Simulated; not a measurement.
# NaS+ (quintet): one geometry, many settings

What do other methods and options give for NaS+ (quintet) at this geometry, and how long do they take?

Program: an electronic-structure code, Gaussian basis. Level of theory: the settings change from run to run. These are calculated values, not measurements.

17 further runs of the same task are left out: 6 for a known fault of the program, 4 that didn't finish, 7 set aside as unsound or not needed.

### 1 The system

The geometry is a PBE0/def2-TZVP stationary point (not a proven minimum) of the parent state, kept for this charge and spin.

2 atoms, charge 1, spin multiplicity 5.

Atoms are counted from 1 here; the program's logs count them from 0.

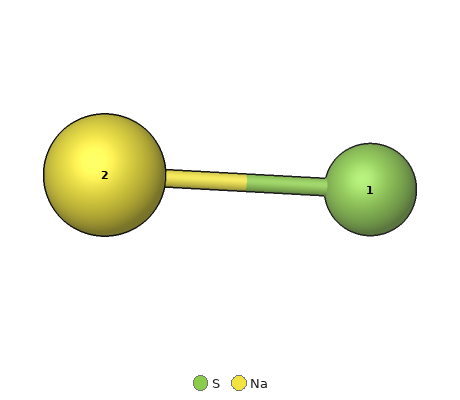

The structure; sulfur green, sodium yellow; atoms are numbered from 1 in the order of the file.

Coordinates:

```xyz
2
charge 1, multiplicity 5
S     0.0000    0.0000    0.0000
Na    0.0000    0.0000    2.8559
```

### 2 CCSD on ROHF/cc-pVDZ

in.yaml

```yaml
crystal:
  periodic: [false, false, false]
  atoms:
    - {symbol: S, position_ang: [0.000000, 0.000000, 0.000000]}
    - {symbol: Na, position_ang: [0.000000, 0.000000, 2.855900]}
basis:
  gaussian: {orbitals: cc-pVDZ}
total_charge: 1
magnetization: {spin_polarized: false, initial_magnetization: 4}
correlation: {method: ccsd, electrons: valence}
```

Run with:

```sh
$ dft run in.yaml --threads 1 --pin off --events-out ev --progress --plain --max-ram 2393MiB
```

Output, shortened:

```text
Functional definition: HF
  name "HF"
  cite "Fock, Z. Phys. 61, 126 (1930) doi:10.1007/BF01340294"
  parent pbe
[...]
359 factors; integrals over basis functions are off by at most 4.1e-4 eV
[...]
mean field -15210.62812010 eV, -558.9802732795 hartree, gradient 2.2e-6 eV, S^2 6.000000; 2 other end points of the search recorded, 0 dependent functions left out
determinant -15210.62812010 eV, -558.9802732795 hartree, with singles and doubles -15213.14817846 eV, -559.0728837162 hartree
determinant -15208.55811370 eV, -558.9042019474 hartree, with singles and doubles -15211.00910557 eV, -558.9942742375 hartree
determinant -15207.92537366 eV, -558.8809491800 hartree, with singles and doubles -15210.43344861 eV, -558.9731192342 hartree
6 core orbitals not correlated: weight in the atoms' cores, before any rotation towards them, 1.000 or more for the frozen orbitals, at most 0.000 for the correlated occupied ones
reference -15210.62812010 eV, -558.9802732795 hartree; 9, 5 occupied and 21, 25 virtual orbitals, 359 factors
second order -1.99978501 eV of doubles, -0.00691054 eV of singles
cycle   1  -2.51937606 eV  change   -3.5e-2 eV  update   6.0e-3
[...]
cycle   7  -2.52068908 eV  change   -1.8e-6 eV  update   5.0e-6
Total energy: -15213.14880917 eV, -559.0729068944 hartree
```

Run time: 1.1 s. Hardware: 1 thread of Arm Neoverse V1, shared host.

From the report: correlation -2.5207 eV; T1 0.008; largest double amplitude 0.05.

### 3 CCSD(T) on UHF/def2-SVPD

in.yaml

```yaml
crystal:
  periodic: [false, false, false]
  atoms:
    - {symbol: S, position_ang: [0.000000, 0.000000, 0.000000]}
    - {symbol: Na, position_ang: [0.000000, 0.000000, 2.855900]}
basis:
  gaussian: {orbitals: def2-SVPD}
total_charge: 1
magnetization: {spin_polarized: true, initial_magnetization: 4}
correlation: {method: ccsd_t, electrons: outside_noble_gas}
output: {forces: true}
```

Launched as before.

Output, shortened:

```text
Functional definition: HF
  name "HF"
  cite "Fock, Z. Phys. 61, 126 (1930) doi:10.1007/BF01340294"
  parent pbe
[...]
404 factors; integrals over basis functions are off by at most 7.3e-4 eV
[...]
mean field -15205.48743182 eV, -558.7913564700 hartree, gradient 2.0e-6 eV, S^2 6.000650; 2 other end points of the search recorded, 0 dependent functions left out
determinant -15205.48743182 eV, -558.7913564700 hartree, with singles and doubles -15208.09276389 eV, -558.8871006575 hartree
determinant -15203.65362277 eV, -558.7239652301 hartree, with singles and doubles -15206.18924108 eV, -558.8171474844 hartree
determinant -15203.12485780 eV, -558.7045334762 hartree, with singles and doubles -15205.77220435 eV, -558.8018216672 hartree
10 core orbitals not correlated: weight in the atoms' cores, before any rotation towards them, 1.000 or more for the frozen orbitals, at most 0.000 for the correlated occupied ones
reference -15205.48743182 eV, -558.7913564700 hartree; 5, 1 occupied and 30, 34 virtual orbitals, 404 factors
second order -2.07535504 eV of doubles, -0.00000000 eV of singles
cycle   1  -2.60288915 eV  change   -3.6e-2 eV  update   1.0e-2
[...]
cycle   9  -2.60587659 eV  change   -5.9e-7 eV  update   6.6e-7
perturbative correction -0.04063982 eV, -0.0014934857 hartree
[...]
Total energy: -15208.13394823 eV, -558.8886141541 hartree
Atom 0 at     0.000000     0.000000     0.000000 Å, force    -0.000000     0.000000    -1.783666 eV/Å
Atom 1 at     0.000000     0.000000     2.855900 Å, force     0.000000    -0.000000     1.783666 eV/Å
Dipole moment:    -0.000000    -0.000000    -0.479371 e Å
```

It took 2.1 s on 1 thread of Arm Neoverse V1, shared host.

From the report: ⟨S²⟩ of the determinant 6.001 (pure quintet: 6.00); correlation -2.6465 eV; T1 0.018; largest double amplitude 0.04.

### 4 CCSDT(Q)/B on UHF/STO-3G

in.yaml

```yaml
crystal:
  periodic: [false, false, false]
  atoms:
    - {symbol: S, position_ang: [0.000000, 0.000000, 0.000000]}
    - {symbol: Na, position_ang: [0.000000, 0.000000, 2.855900]}
basis:
  gaussian: {orbitals: STO-3G, fitting: {mean_field: def2-universal-jkfit}}
total_charge: 1
magnetization: {spin_polarized: true, initial_magnetization: 4}
correlation: {method: ccsdt_q_b, electrons: outside_noble_gas}
output: {forces: true}
```

Launched as before.

Output, shortened:

```text
Functional definition: HF
  name "HF"
  cite "Fock, Z. Phys. 61, 126 (1930) doi:10.1007/BF01340294"
  parent pbe
[...]
240 factors; integrals over basis functions are off by at most 8.7e-3 eV
[...]
mean field -15036.54505670 eV, -552.5828386975 hartree, gradient 2.3e-6 eV, S^2 6.000350; 0 other end points of the search recorded, 0 dependent functions left out
10 core orbitals not correlated: weight in the atoms' cores, before any rotation towards them, 0.997 or more for the frozen orbitals, at most 0.003 for the correlated occupied ones
reference -15036.54505670 eV, -552.5828386975 hartree; 5, 1 occupied and 3, 7 virtual orbitals, 240 factors
second order -0.00818958 eV of doubles, -0.00000000 eV of singles
cycle   1  -0.01168210 eV  change   -3.5e-3 eV  update   6.3e-3
[...]
cycle   7  -0.01493959 eV  change   -1.0e-8 eV  update   5.1e-7
perturbative correction 0.00000000 eV, 0.0000000000 hartree
[...]
Total energy: -15036.55999630 eV, -552.5833877175 hartree
Atom 0 at     0.000000     0.000000     0.000000 Å, force     0.000000     0.000000    -1.162217 eV/Å
Atom 1 at     0.000000     0.000000     2.855900 Å, force    -0.000000    -0.000000     1.162217 eV/Å
Dipole moment:     0.000000     0.000000    -1.083334 e Å
```

It took 2.1 s on 1 thread of Arm Neoverse V1, shared host.

From the report: ⟨S²⟩ of the determinant 6.000 (pure quintet: 6.00); correlation -0.0149 eV; T1 0.000; largest double amplitude 0.02.

### 5 HF/cc-pVDZ

in.yaml

```yaml
crystal:
  periodic: [false, false, false]
  atoms:
    - {symbol: S, position_ang: [0.000000, 0.000000, 0.000000]}
    - {symbol: Na, position_ang: [0.000000, 0.000000, 2.855900]}
basis:
  gaussian: {orbitals: cc-pVDZ}
total_charge: 1
magnetization: {spin_polarized: false, initial_magnetization: 4}
hamiltonian: {xc: hf}
output: {forces: true, orbitals: {seedname: orbitals}}
```

Launched as before.

Output:

```text
Functional definition: HF
  name "HF"
  cite "Fock, Z. Phys. 61, 126 (1930) doi:10.1007/BF01340294"
  parent pbe
  exchange = exact_x
  correlation = 0
359 factors; integrals over basis functions are off by at most 4.1e-4 eV
mean field evaluation 1: about -15210.2106 eV, gradient 5.6e0 eV
mean field evaluation 2: about -15210.2250 eV, gradient 5.7e0 eV
mean field evaluation 4: about -15210.6239 eV, gradient 3.3e-1 eV
mean field evaluation 8: about -15210.6281 eV, gradient 7.1e-4 eV
mean field -15210.62812010 eV, -558.9802732795 hartree, gradient 7.1e-5 eV, S^2 6.000000; 0 other end points of the search recorded, 0 dependent functions left out
the calculation of the forces begins
reference -15210.62812010 eV, -558.9802732795 hartree; 15, 11 occupied and 21, 25 virtual orbitals, 359 factors
Total energy: -15210.62812010 eV, -558.9802732795 hartree
Atom 0 at     0.000000     0.000000     0.000000 Å, force    -0.000000     0.000000    -1.861398 eV/Å
Atom 1 at     0.000000     0.000000     2.855900 Å, force     0.000000     0.000000     1.861398 eV/Å
Dipole moment:     0.000000    -0.000000    -0.645944 e Å
```

Wall time 0.39 s (1 thread of Arm Neoverse V1, shared host).

### 6 CISD/6-31G

in.yaml

```yaml
crystal:
  periodic: [false, false, false]
  atoms:
    - {symbol: S, position_ang: [0.000000, 0.000000, 0.000000]}
    - {symbol: Na, position_ang: [0.000000, 0.000000, 2.855900]}
basis:
  gaussian: {orbitals: 6-31G}
total_charge: 1
magnetization: {spin_polarized: false, initial_magnetization: 4}
hamiltonian: {pseudopotentials: {relativity: none}}
correlation: {active_space: {ras: {orbitals: [1, 4, 11], electrons: 6, max_holes: 2, max_particles: 2}, fixed_orbitals: true}}
```

The command is unchanged.

Output:

```text
Functional definition: HF
  name "HF"
  cite "Fock, Z. Phys. 61, 126 (1930) doi:10.1007/BF01340294"
  parent pbe
  exchange = exact_x
  correlation = 0
272 factors; integrals over basis functions are off by at most 1.3e-4 eV
mean field evaluation 1: about -15209.2364 eV, gradient 5.4e0 eV
mean field evaluation 2: about -15209.3124 eV, gradient 5.6e0 eV
mean field evaluation 4: about -15209.7084 eV, gradient 2.9e-1 eV
mean field evaluation 8: about -15209.7133 eV, gradient 3.4e-6 eV
mean field -15209.71325018 eV, -558.9466524303 hartree, gradient 5.3e-6 eV, S^2 6.000000; 0 other end points of the search recorded, 0 dependent functions left out
reference -15209.71325018 eV, -558.9466524303 hartree; 15, 11 occupied and 11, 15 virtual orbitals, 272 factors
state -15210.12038375 eV, -558.9616143131 hartree
Total energy: -15210.12038375 eV, -558.9616143131 hartree
```

It took 0.63 s on 1 thread of Arm Neoverse V1, shared host.

From the report: 999 determinants.

### 7 CASSCF(6,8)/cc-pVDZ

in.yaml

```yaml
crystal:
  periodic: [false, false, false]
  atoms:
    - {symbol: S, position_ang: [0.000000, 0.000000, 0.000000]}
    - {symbol: Na, position_ang: [0.000000, 0.000000, 2.855900]}
basis:
  gaussian: {orbitals: cc-pVDZ}
total_charge: 1
magnetization: {spin_polarized: false, initial_magnetization: 4}
correlation: {active_space: {window: {electrons: 6, orbitals: 8}}}
accuracy: high
output: {forces: true}
```

Same command.

Output:

```text
Functional definition: HF
  name "HF"
  cite "Fock, Z. Phys. 61, 126 (1930) doi:10.1007/BF01340294"
  parent pbe
  exchange = exact_x
  correlation = 0
685 factors; integrals over basis functions are off by at most 4.1e-9 eV
mean field evaluation 1: about -15210.2138 eV, gradient 5.6e0 eV
mean field evaluation 2: about -15210.2260 eV, gradient 5.7e0 eV
mean field evaluation 4: about -15210.6242 eV, gradient 3.3e-1 eV
mean field evaluation 8: about -15210.6282 eV, gradient 7.1e-4 eV
mean field -15210.62822198 eV, -558.9802770237 hartree, gradient 3.5e-8 eV, S^2 6.000000; 0 other end points of the search recorded, 0 dependent functions left out
reference -15210.62822198 eV, -558.9802770237 hartree; 15, 11 occupied and 21, 25 virtual orbitals, 685 factors
state -15211.83255319 eV, -559.0245353794 hartree
the calculation of the forces begins
Total energy: -15211.83255319 eV, -559.0245353794 hartree
Atom 0 at     0.000000     0.000000     0.000000 Å, force    -0.000000     0.000000    -1.842258 eV/Å
Atom 1 at     0.000000     0.000000     2.855900 Å, force     0.000000     0.000000     1.842258 eV/Å
Dipole moment:     0.000000    -0.000000    -0.649736 e Å
```

Run time: 2.2 s. Hardware: 1 thread of Arm Neoverse V1, shared host.

From the report: 448 determinants; active occupations 1.97, 1.00, 1.00, 1.00, 1.00, 0.01, 0.01, 0.01.

### 8 CASSCF(6,8)/def2-SVPD

in.yaml

```yaml
crystal:
  periodic: [false, false, false]
  atoms:
    - {symbol: S, position_ang: [0.000000, 0.000000, 0.000000]}
    - {symbol: Na, position_ang: [0.000000, 0.000000, 2.855900]}
basis:
  gaussian: {orbitals: def2-SVPD, fitting: {mean_field: def2-universal-jkfit}, point_charges: [{charge: 0.50, position_ang: [3.323, -0.721, 0.232]}]}
total_charge: 1
magnetization: {spin_polarized: false, initial_magnetization: 4}
correlation: {active_space: {window: {electrons: 6, orbitals: 8}, states: [{multiplicity: 5, weights: [1, 1]}]}}
output: {forces: true}
```

Same command.

Output:

```text
Functional definition: HF
  name "HF"
  cite "Fock, Z. Phys. 61, 126 (1930) doi:10.1007/BF01340294"
  parent pbe
  exchange = exact_x
  correlation = 0
240 factors; integrals over basis functions are off by at most 2.4e-1 eV
mean field evaluation 1: about -15203.3622 eV, gradient 5.5e0 eV
mean field evaluation 2: about -15203.7190 eV, gradient 1.6e0 eV
mean field evaluation 4: about -15203.7490 eV, gradient 1.9e-1 eV
mean field -15203.75072837 eV, -558.7275337951 hartree, gradient 4.4e-6 eV, S^2 6.000000; 0 other end points of the search recorded, 0 dependent functions left out
reference -15203.75072837 eV, -558.7275337951 hartree; 15, 11 occupied and 30, 34 virtual orbitals, 240 factors
state -15204.62838668 eV, -558.7597871431 hartree
state -15203.00860554 eV, -558.7002612843 hartree
the calculation of the forces begins
Total energy: -15203.81849611 eV, -558.7300242137 hartree
Atom 0 at     0.000000     0.000000     0.000000 Å, force    -0.221933     0.048153    -1.714602 eV/Å
Atom 1 at     0.000000     0.000000     2.855900 Å, force     0.019920    -0.004322     1.683378 eV/Å
Dipole moment:    -0.592250     0.128502     0.012486 e Å
```

It took 4.3 s on 1 thread of Arm Neoverse V1, shared host.

From the report: 448 determinants; active occupations (of the averaged states) 1.98, 1.00, 1.00, 1.00, 0.50, 0.50, 0.01, 0.01.

### 9 BCCD on UHF/6-31++G**

in.yaml

```yaml
crystal:
  periodic: [false, false, false]
  atoms:
    - {symbol: S, position_ang: [0.000000, 0.000000, 0.000000]}
    - {symbol: Na, position_ang: [0.000000, 0.000000, 2.855900]}
basis:
  gaussian: {orbitals: "6-31++G**", fitting: {mean_field: def2-universal-jkfit}}
total_charge: 1
magnetization: {spin_polarized: true, initial_magnetization: 4}
correlation: {method: bccd, electrons: valence}
```

Launched as before.

Output, shortened:

```text
Functional definition: HF
  name "HF"
  cite "Fock, Z. Phys. 61, 126 (1930) doi:10.1007/BF01340294"
  parent pbe
[...]
240 factors; integrals over basis functions are off by at most 2.7e-1 eV
[...]
mean field -15209.81653490 eV, -558.9504480736 hartree, gradient 1.5e-6 eV, S^2 6.000814; 2 other end points of the search recorded, 0 dependent functions left out
determinant -15209.81653490 eV, -558.9504480736 hartree, with singles and doubles -15212.30423925 eV, -559.0418695224 hartree
determinant -15207.63253149 eV, -558.8701874287 hartree, with singles and doubles -15210.04979778 eV, -558.9590203262 hartree
determinant -15207.34619306 eV, -558.8596646854 hartree, with singles and doubles -15209.85990300 eV, -558.9520418221 hartree
6 core orbitals not correlated: weight in the atoms' cores, before any rotation towards them, 1.000 or more for the frozen orbitals, at most 0.000 for the correlated occupied ones
reference -15209.81653490 eV, -558.9504480736 hartree; 9, 5 occupied and 31, 35 virtual orbitals, 240 factors
second order -1.99164971 eV of doubles, -0.00000000 eV of singles
cycle   1  -2.48811114 eV  change   -8.3e-2 eV  update   1.1e-2
[...]
cycle   7  -2.49159547 eV  change   -4.6e-6 eV  update   1.5e-5
Total energy: -15212.30813037 eV, -559.0420125184 hartree
```

It took 1.4 s on 1 thread of Arm Neoverse V1, shared host.

From the report: ⟨S²⟩ of the determinant 6.001 (pure quintet: 6.00); correlation -2.4916 eV; largest double amplitude 0.05.

### 10 NEVPT2(6,5)/cc-pVDZ

in.yaml

```yaml
crystal:
  periodic: [false, false, false]
  atoms:
    - {symbol: S, position_ang: [0.000000, 0.000000, 0.000000]}
    - {symbol: Na, position_ang: [0.000000, 0.000000, 2.855900]}
basis:
  gaussian: {orbitals: cc-pVDZ}
total_charge: 1
magnetization: {spin_polarized: false, initial_magnetization: 4}
correlation: {method: sc_nevpt2, electrons: outside_noble_gas, active_space: {window: {electrons: 6, orbitals: 5}, states: [{multiplicity: 5, weights: [1, 1]}]}}
output: {forces: true}
```

Launched as before.

Output, shortened:

```text
Functional definition: HF
  name "HF"
  cite "Fock, Z. Phys. 61, 126 (1930) doi:10.1007/BF01340294"
  parent pbe
[...]
658 factors; integrals over basis functions are off by at most 2.2e-7 eV
[...]
mean field -15210.62822194 eV, -558.9802770220 hartree, gradient 2.1e-6 eV, S^2 6.000000; 0 other end points of the search recorded, 0 dependent functions left out
reference -15210.62822194 eV, -558.9802770220 hartree; 15, 11 occupied and 21, 25 virtual orbitals, 658 factors
state -15210.59882633 eV, -558.9791967533 hartree
state -15200.22706300 eV, -558.5980414812 hartree
state -15210.59882633 eV, -558.9791967533 hartree; corrected -15212.62840442 eV, -559.0537823725 hartree
state -15200.22706300 eV, -558.5980414812 hartree; corrected -15202.23919946 eV, -558.6719861322 hartree
[...]
Total energy: -15207.43380194 eV, -558.8628842524 hartree
Atom 0 at     0.000000     0.000000     0.000000 Å, force     0.000000     0.000000    -1.700003 eV/Å
Atom 1 at     0.000000     0.000000     2.855900 Å, force     0.000000    -0.000000     1.700003 eV/Å
Dipole moment:     0.000000    -0.000000    -0.556026 e Å
```

Wall time 1.4 s (1 thread of Arm Neoverse V1, shared host).

From the report: 3 determinants; active occupations (of the averaged states) 1.50, 1.50, 1.00, 1.00, 1.00.

### 11 All runs side by side

Where basis and cores are those of an earlier FCI/cc-pVDZ run (-15213.1527 eV), and the state is the same kind, the miss against it is given.

| level | correlated | functions | energy (eV) | from FCI (meV) | time |
| --- | --- | --- | --- | --- | --- |
| CCSD on ROHF/cc-pVDZ | valence | 36 | -15213.1488 |  | 1.1 s |
| CCSD(T) on UHF/def2-SVPD | outside noble gas | 45 | -15208.1339 |  | 2.1 s |
| CCSDT(Q)/B on UHF/STO-3G | outside noble gas | 18 | -15036.5600 |  | 2.1 s |
| HF/cc-pVDZ |  | 36 | -15210.6281 | 2524.6 | 0.39 s |
| CISD/6-31G | outside noble gas | 26 | -15210.1204 |  | 0.63 s |
| CASSCF(6,8)/cc-pVDZ |  | 36 | -15211.8326 | 1320.1 | 2.2 s |
| CASSCF(6,8)/def2-SVPD (mean of several states, beside a point charge) |  | 45 | -15203.8185 |  | 4.3 s |
| BCCD on UHF/6-31++G** | valence | 46 | -15212.3081 |  | 1.4 s |
| NEVPT2(6,5)/cc-pVDZ (mean of several states) | outside noble gas | 36 | -15207.4338 |  | 1.4 s |

### 12 Results

| quantity | value |
| --- | --- |
| runs | 9 |
| quickest | HF/cc-pVDZ, 0.39 s |
| slowest | CASSCF(6,8)/def2-SVPD (mean of several states, beside a point charge), 4.3 s |

What this shows: Total energies in different bases, with other cores or another treatment of relativity can't be set against each other. CASSCF(6,8)/def2-SVPD (mean of several states, beside a point charge) took 11 times as long as HF/cc-pVDZ; the jobs differ in more than the method. Hartree-Fock, CASSCF and CASCI lack dynamic correlation by design.
